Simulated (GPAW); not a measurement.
# Near-edge structure at the Li K edge of Li on a B site (antisite) in LiB

What would an atomic-resolution core-loss or X-ray measurement see at and around this defect? System: Li on a B site (antisite) in LiB.

Method: X-ray absorption from dipole matrix elements to empty bands, plane-wave PAW LDA, in GPAW 26.7.0.

### 1. The starting structure

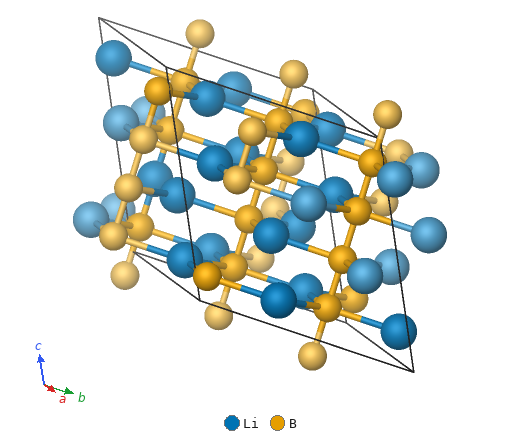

Start, viewed slightly off an axis; lithium blue, boron orange. Some periodic images of atoms are drawn too.

The cell holds 24 atoms: 13 Li and 11 B. Cell: a = 6.945 Å, b = 6.945 Å, c = 7.376 Å, α = 118.1°, β = 118.1°, γ = 60.0°. It derives from LiB. Li on a B site (antisite), neutral, in a 24-site supercell of LiB.

### 2. Relaxation

Bond lengths around the absorber set the edge shape, so the atoms are relaxed before any spectrum.

File relax.py:

```python
import numpy as np
from ase import Atoms
from ase.parallel import parprint, paropen
from gpaw import GPAW, PW, FermiDirac, Mixer, MixerDif, setup_paths
from ase.optimize import BFGS

atoms = Atoms('LiB11Li12',
    cell=[[0, -6.94501075, 0],
     [6.01455574, -3.47250537, 0],
     [-2.00485191, 3.47250537, 6.19076044]],
    scaled_positions=[[0.125, 0.125, 0.375],
     [0.4583333, 0.4583333, 0.375],
     [0.2916667, 0.2916667, 0.875],
     [0.7916667, 0.7916667, 0.375],
     [0.625, 0.625, 0.875],
     [0.9583333, 0.9583333, 0.875],
     [0.0416667, 0.0416667, 0.125],
     [0.375, 0.375, 0.125],
     [0.2083333, 0.2083333, 0.625],
     [0.7083333, 0.7083333, 0.125],
     [0.5416667, 0.5416667, 0.625],
     [0.875, 0.875, 0.625],
     [0.7916667, 0.4583333, 0.375],
     [0.125, 0.7916667, 0.375],
     [0.9583333, 0.625, 0.875],
     [0.4583333, 0.125, 0.375],
     [0.2916667, 0.9583333, 0.875],
     [0.625, 0.2916667, 0.875],
     [0.7083333, 0.0416667, 0.125],
     [0.0416667, 0.375, 0.125],
     [0.875, 0.2083333, 0.625],
     [0.375, 0.7083333, 0.125],
     [0.2083333, 0.5416667, 0.625],
     [0.5416667, 0.875, 0.625]],
    pbc=True)
atoms.calc = GPAW(legacy_gpaw=True, mode=PW(450, force_complex_dtype=True), xc='LDA', setups={},
    kpts={'size': (3, 3, 3), 'gamma': True}, occupations=FermiDirac(0.08),
    charge=0, mixer=Mixer(0.1, 5, 50), maxiter=150,
    convergence={'density': 0.0001, 'eigenstates': 1e-6}, txt='relax.txt')
steps = []
opt = BFGS(atoms, logfile='-')
opt.attach(lambda: steps.append([atoms.get_potential_energy(), float(np.linalg.norm(atoms.get_forces(), axis=1).max())]))
done = opt.run(fmax=0.06, steps=35)
out = dict(done=bool(done), steps=steps, frac=atoms.get_scaled_positions().tolist())
import json
with paropen('out.json', 'w') as f:
    json.dump(out, f)
```

On the command line:

```bash
OMP_NUM_THREADS=1 mpirun -n 4 gpaw python relax.py
```

Numbers of over 12 decimals in the logs are rounded to 6 here.

The log of the run:

```text
Input parameters:
  convergence: {density: 0.0001,
                eigenstates: 1e-06}
  kpts: {gamma: True,
         size: (3, 3, 3)}
  maxiter: 150
  mixer: {backend: pulay,
          beta: 0.1,
          method: separate,
          nmaxold: 5,
          weight: 50}
  mode: {ecut: 450.000000,
         force_complex_dtype: True,
         name: pw}
  occupations: {fixmagmom: False,
                name: fermi-dirac,
[...]
Forces in eV/Ang:
[...]
22 Li   -0.04039    0.02900    0.01400
 23 Li    0.04532    0.02048    0.01400
Step     Time          Energy          fmax
BFGS:    0 01:20:18     -106.489810        6.558763
BFGS:    1 01:20:43     -107.290272        2.829419
BFGS:    2 01:21:06     -107.686400        2.099180
BFGS:    3 01:21:27     -107.999580        1.490310
[...]
BFGS:   11 01:23:45     -108.422550        0.141760
BFGS:   12 01:23:58     -108.424582        0.051662
[key lines of the parts left out:]
Converged after 7 iterations.
Dipole moment: (1.689824, -2.926860, -1.900500) |e|*Ang
Free energy:   -108.424582
Fermi level: 2.98922
```

Wall time 4.5 min (4 MPI ranks of Intel Xeon Platinum 8259CL at 2.50GHz (Skylake/Cascade Lake), shared host); peak memory 0.33 GiB; 18 min of CPU time.

In 12 steps the energy fell by 1943 meV (energies extrapolated to zero smearing) and the largest force to 0.052 eV/Å. Atom 9 (B; the text counts from 1, the script from 0) is among those that moved most, by 0.30 Å.

### 3. Ground state of the crystal

A plain self-consistent run shows whether there is a gap, which decides the set-up of the core-hole run.

File scf.py:

```python
import numpy as np
from ase import Atoms
from ase.parallel import parprint, paropen
from gpaw import GPAW, PW, FermiDirac, Mixer, MixerDif, setup_paths
from gpaw.test import gen
setup_paths.insert(0, '.')
gen('Li', name='nch1s', xcname='LDA', corehole=(1, 0, 0), write_xml=True)
from gpaw.mpi import world
world.barrier()

atoms = Atoms('LiB11Li12',
    cell=[[0, -6.94501075, 0],
     [6.01455574, -3.47250537, 0],
     [-2.00485191, 3.47250537, 6.19076044]],
    scaled_positions=[[0.125, 0.125, 0.375],
     [0.4648552, 0.4648552, 0.3945656],
     [0.3040137, 0.3040136, 0.9120409],
     [0.7851448, 0.7851448, 0.3554344],
     [0.625, 0.625, 0.875],
     [0.9459863, 0.9459863, 0.8379591],
     [0.0256074, 0.0256074, 0.076822],
     [0.3853169, 0.3853169, 0.1559507],
     [0.2243926, 0.2243926, 0.673178],
     [0.704786, 0.704786, 0.1143579],
     [0.545214, 0.545214, 0.6356421],
     [0.8646831, 0.8646831, 0.5940493],
     [0.7721126, 0.4778874, 0.375],
     [0.125, 0.7721126, 0.375],
     [0.9610146, 0.625, 0.875],
     [0.4778874, 0.125, 0.375],
     [0.2889854, 0.9610146, 0.875],
     [0.625, 0.2889854, 0.875],
     [0.7031972, 0.0355489, 0.1102856],
     [0.035549, 0.3715395, 0.1102856],
     [0.8784605, 0.214451, 0.6397144],
     [0.3715395, 0.7031972, 0.1102856],
     [0.2144511, 0.5468028, 0.6397144],
     [0.5468028, 0.8784605, 0.6397144]],
    pbc=True)
atoms.calc = calc = GPAW(legacy_gpaw=True, mode=PW(450, force_complex_dtype=True), xc='LDA', setups={0: 'nch1s'},
    kpts={'size': (4, 4, 4), 'gamma': True}, occupations=FermiDirac(0.05),
    charge=0, mixer=Mixer(0.1, 5, 50), maxiter=150,
    convergence={'density': 0.0001, 'eigenstates': 1e-6}, txt='scf.txt')
energy = atoms.get_potential_energy() + calc.get_reference_energy()
ef = calc.get_fermi_level()
out = dict(energy=energy, fermi=ef, forces=atoms.get_forces().tolist())
parprint(f'all-electron energy {energy:.4f} eV, Fermi level {ef:.4f} eV')
ev = np.array([[calc.get_eigenvalues(k, s) for k in range(len(calc.get_ibz_k_points()))] for s in range(calc.get_number_of_spins())])
out['homo'], out['lumo'], out['counts'] = ev[ev < ef].max(), ev[ev > ef].min(), sorted(set((ev < ef).sum((0, 2)).tolist()))
out['filled'] = (ev[:, 0] < ef).sum(1).tolist()
import json
with paropen('out.json', 'w') as f:
    json.dump(out, f)
```

On the command line:

```bash
OMP_NUM_THREADS=1 mpirun -n 4 gpaw python scf.py
```

The log of the run:

```text
Input parameters:
  convergence: {density: 0.0001,
                eigenstates: 1e-06}
  kpts: {gamma: True,
         size: (4, 4, 4)}
  maxiter: 150
  mixer: {backend: pulay,
          beta: 0.1,
          method: separate,
          nmaxold: 5,
          weight: 50}
  mode: {ecut: 450.000000,
         force_complex_dtype: True,
         name: pw}
  occupations: {fixmagmom: False,
                name: fermi-dirac,
                width: 0.05}
  setups: {0: nch1s}

Initialize ...

[... PAW data sets ...]

Reference energy: -9883.671477  # eV

Spin-paired calculation

[... convergence settings ...]
Symmetries present (total): 1
  [... symmetry matrices ...]

64 k-points: 4 x 4 x 4 Monkhorst-Pack grid + [1/8,1/8,1/8]
36 k-points in the irreducible part of the Brillouin zone
       k-points in crystal coordinates                weights
   0:     0.00000000    0.00000000    0.00000000          1/64
   1:     0.00000000    0.00000000    0.25000000          2/64
   2:     0.00000000    0.00000000    0.50000000          1/64
   3:     0.00000000    0.25000000   -0.25000000          2/64
   4:     0.00000000    0.25000000    0.00000000          2/64
   5:     0.00000000    0.25000000    0.25000000          2/64
   6:     0.00000000    0.25000000    0.50000000          2/64
   7:     0.00000000    0.50000000    0.00000000          1/64
   8:     0.00000000    0.50000000    0.25000000          2/64
   9:     0.00000000    0.50000000    0.50000000          1/64
          ...
  35:     0.50000000    0.50000000    0.50000000          1/64

Wave functions: Plane wave expansion
  Cutoff energy: 450.000 eV
  Number of coefficients (min, max): 5577, 5616
  Pulay-stress correction: 0.000000 eV/Ang^3 (de/decut=0.000000)
  Using FFTW library
  Wavefunction extrapolation:
    Improved wavefunction reuse through dual PAW basis

Occupation numbers: Fermi-Dirac:
  width: 0.0500  # eV

Eigensolver
   Davidson(niter=2)

Densities:
  Coarse grid: 35*35*40 grid
  Fine grid: 70*70*80 grid
  Total Charge: 0.000000

Density mixing:
  Method: separate
  Backend: pulay
  Linear mixing parameter: 0.1
  old densities: 5
  Width of damping distribution: 1.1
  Damping of long wavelength oscillations: 50

[... Hamiltonian set-up ...]
Number of atoms: 24
Number of atomic orbitals: 96
Number of bands in calculation: 32
Number of valence electrons: 46
Bands to converge: occupied

... initialized

Initializing position-dependent things.

Density initialized from atomic densities
Creating initial wave functions:
  32 bands from LCAO basis set

            B
          LiB       Li
              B Li

            LLi
         Lii     B Lii
            B B LB
             Li
              B  B
         Li        Li
                 B

Atomic positions and initial magnetic moments

Positions:
   0 Li     0.000000   -0.000000    2.321535    ( 0.0000,  0.0000,  0.0000)
   1 B      2.004852   -3.472505    2.442661    ( 0.0000,  0.0000,  0.0000)
   2 B     -0.000000   -0.000000    5.646227    ( 0.0000,  0.0000,  0.0000)
   3 B      4.009704   -6.945011    2.200409    ( 0.0000,  0.0000,  0.0000)
   4 B      2.004852   -3.472505    5.416915    ( 0.0000,  0.0000,  0.0000)
   5 B      4.009703   -6.945010    5.187604    ( 0.0000,  0.0000,  0.0000)
   6 B      0.000000   -0.000001    0.475587    ( 0.0000,  0.0000,  0.0000)
[...]
21 Li     4.008312   -4.639235    0.682752    ( 0.0000,  0.0000,  0.0000)
  22 Li     2.006243   -1.166729    3.960319    ( 0.0000,  0.0000,  0.0000)
  23 Li     4.001017   -4.626598    3.960319    ( 0.0000,  0.0000,  0.0000)

Unit cell:
           periodic     x           y           z      points  spacing
  1. axis:    yes    0.000000   -6.945011    0.000000    35     0.1635
  2. axis:    yes    6.014556   -3.472505    0.000000    35     0.1635
  3. axis:    yes   -2.004852    3.472505    6.190760    40     0.1548

  Lengths:   6.945011   6.945011   7.375855
  Angles:  118.085823 118.085823  60.000000

Effective grid spacing dv^(1/3) = 0.1741

iter:   1  -118.799637
iter:   2  -114.813200   -1.05  -0.61
iter:   3  -108.717135   -0.32  -0.70
iter:   4  -108.876698   -1.28  -1.20
iter:   5  -108.575346   -2.34  -1.17
iter:   6  -108.521358   -1.33  -1.35
iter:   7  -108.361900   -2.58  -1.48
iter:   8  -108.349038   -3.34  -1.86
iter:   9  -108.341426c  -3.18  -2.08
iter:  10  -108.341413c  -4.58  -2.74
iter:  11  -108.341300c  -4.70  -2.80
iter:  12  -108.341252c  -5.20  -3.00
iter:  13  -108.341178c  -5.56  -3.11
iter:  14  -108.341181c  -6.64c -3.45
iter:  15  -108.341187c  -6.58c -3.55
iter:  16  -108.341184c  -7.15c -3.70
iter:  17  -108.341185c  -7.18c -3.83
iter:  18  -108.341184c  -8.29c -3.94
iter:  19  -108.341183c  -7.30c -4.01c

Converged after 19 iterations.

Dipole moment: (1.692314, -2.931171, -1.891097) |e|*Ang

Energy contributions relative to reference atoms: (reference = -9883.671477)

Kinetic:       +148.086198
Potential:     -120.284763
External:        +0.000000
XC:            -135.961115
Entropy (-ST):   -0.029993
Local:           -0.166507
SIC:             +0.000000
--------------------------
Free energy:   -108.356180
Extrapolated:  -108.341183

Showing only first 2 kpts
 Kpt  Band  Eigenvalues  Occupancy
  0    21      1.77342    2.00000
  0    22      4.54463    0.00000
  0    23      4.54463    0.00000
  0    24      4.71727    0.00000

  1    21      2.01354    2.00000
  1    22      2.99192    1.47481
  1    23      3.31601    0.00856
  1    24      3.89110    0.00000

Fermi level: 3.04354

No gap
No difference between direct/indirect transitions

Forces in eV/Ang:
  0 Li    0.00000   -0.00000    0.00000
  1 B    -0.00000    0.00000    0.00002
  2 B     0.00000    0.00000    0.06474
  3 B     0.00000   -0.00000   -0.00002
  4 B     0.00000   -0.00000    0.00000
  5 B     0.00000   -0.00000   -0.06474
  6 B    -0.00000    0.00000    0.08643
[...]
21 Li    0.04390    0.03592   -0.00703
 22 Li   -0.04390    0.03593    0.00703
 23 Li    0.05306    0.02006    0.00703
Scalar-relativistic atomic LDA calculation for Li (Lithium, Z=3)
Core hole in 1s state (1s occupation: 2.0)
300 radial gridpoints.
|------------------------------------------------|
|------------------------------------------------|
[... the atom generator's iteration count ...]

Energy contributions:
-------------------------
Kinetic:       +7.239206
XC:            -1.652020
Potential:    -12.922674
-------------------------
Total:         -7.335488

state      eigenvalue         ekin         rmax
-----------------------------------------------
1s^2.0 :    -1.878344     3.502985        0.365
2s^1.0 :    -0.105610     0.233235        3.124
2p^0.0 :    -0.041382     0.137004        3.898
-----------------------------------------------
(units: Bohr and Hartree)

Generating PAW setup
Kinetic energy of the core from tauc = 7.006868
Cutoffs:
rc(s)=2.000
rc(p)=2.000
rc(d)=2.000
rc(vbar)=1.800
rc(comp)=2.000
rc(nct)=2.000

Kinetic energy of the core states: 7.005971
Charge: 0.0
Core electrons: 2.0
Valence electrons: 1.0
Pseudo-core charge: 0.168869
Shape function alpha=2.500
Pseudo-electron charge 1.164086
state    eigenvalue         norm
--------------------------------
2s(1) :    -0.105610     0.995217
*s    :     0.894390
2p(0) :    -0.041382     0.995581
*p    :     0.958618
*d    :     0.000000
--------------------------------

Diagonalizing with gridspacing h=0.050

state   all-electron     PAW
-------------------------------
2s:      -0.105610    -0.105589
2p:      -0.041382    -0.041286
*d:                    0.026692
*f:                    0.061621
-------------------------------
all-electron energy -9992.0127 eV, Fermi level 3.0435 eV
```

Run time: 81 s. Hardware: 4 MPI ranks; peak memory 0.38 GiB; 5.4 min of CPU time.

The mesh shows no gap, so the system is treated as a metal and the core electron is put at the Fermi level (neutral cell).

### 4. Reference energy of the cell

The photon energy needs a difference of total energies, so the cell and mesh of the coming hole run are first run without a hole.

scf.py: that of step 3 with these lines changed.

```diff
@@ -40,3 +40,3 @@
 atoms.calc = calc = GPAW(legacy_gpaw=True, mode=PW(450, force_complex_dtype=True), xc='LDA', setups={0: 'nch1s'},
-    kpts={'size': (4, 4, 4), 'gamma': True}, occupations=FermiDirac(0.05),
+    kpts={'size': (3, 3, 3), 'gamma': True}, occupations=FermiDirac(0.1),
     charge=0, mixer=Mixer(0.1, 5, 50), maxiter=150,
```

The log of the run:

```text
Input parameters:
  convergence: {density: 0.0001,
                eigenstates: 1e-06}
  kpts: {gamma: True,
         size: (3, 3, 3)}
  maxiter: 150
  mixer: {backend: pulay,
          beta: 0.1,
          method: separate,
          nmaxold: 5,
          weight: 50}
  mode: {ecut: 450.000000,
         force_complex_dtype: True,
         name: pw}
  occupations: {fixmagmom: False,
                name: fermi-dirac,
[...]
--------------------------------
2s(1) :    -0.105610     0.995217
*s    :     0.894390
2p(0) :    -0.041382     0.995581
*p    :     0.958618
*d    :     0.000000
--------------------------------

Diagonalizing with gridspacing h=0.050

state   all-electron     PAW
-------------------------------
2s:      -0.105610    -0.105589
2p:      -0.041382    -0.041286
*d:                    0.026692
*f:                    0.061621
-------------------------------
all-electron energy -9992.1164 eV, Fermi level 2.9736 eV
[key lines of the parts left out:]
Converged after 18 iterations.
Dipole moment: (1.690265, -2.927623, -1.897502) |e|*Ang
Free energy:   -108.474587
Fermi level: 2.97357
```

Elapsed: 41 s, on 4 MPI ranks; peak memory 0.33 GiB.

Reference energy: -9992.116 eV with the cores included.

(Part 1 of 3 ends here.)

[Banner, clock and machine lines of the logs are left out without a mark of their own.]

[Logs are printed without paths, hosts, clocks, repeated set-up lines and the standing remarks that a program may print on its own settings, such as how far it seeks lower states.]

[Hosts, paths, dates, database ids (printed as entryN), source tags and the programs' standing remarks are cut or masked in the printed files.]

[Lists of maxima count a maximum above −3 eV only where it reaches 4 % of the highest in the window and stands out from its surroundings by 2 % of it (1.5 % where it reaches 55 %); shoulders and weaker maxima are passed over, and of the rest the first, up to two pre-edge ones and the few strongest are named.]
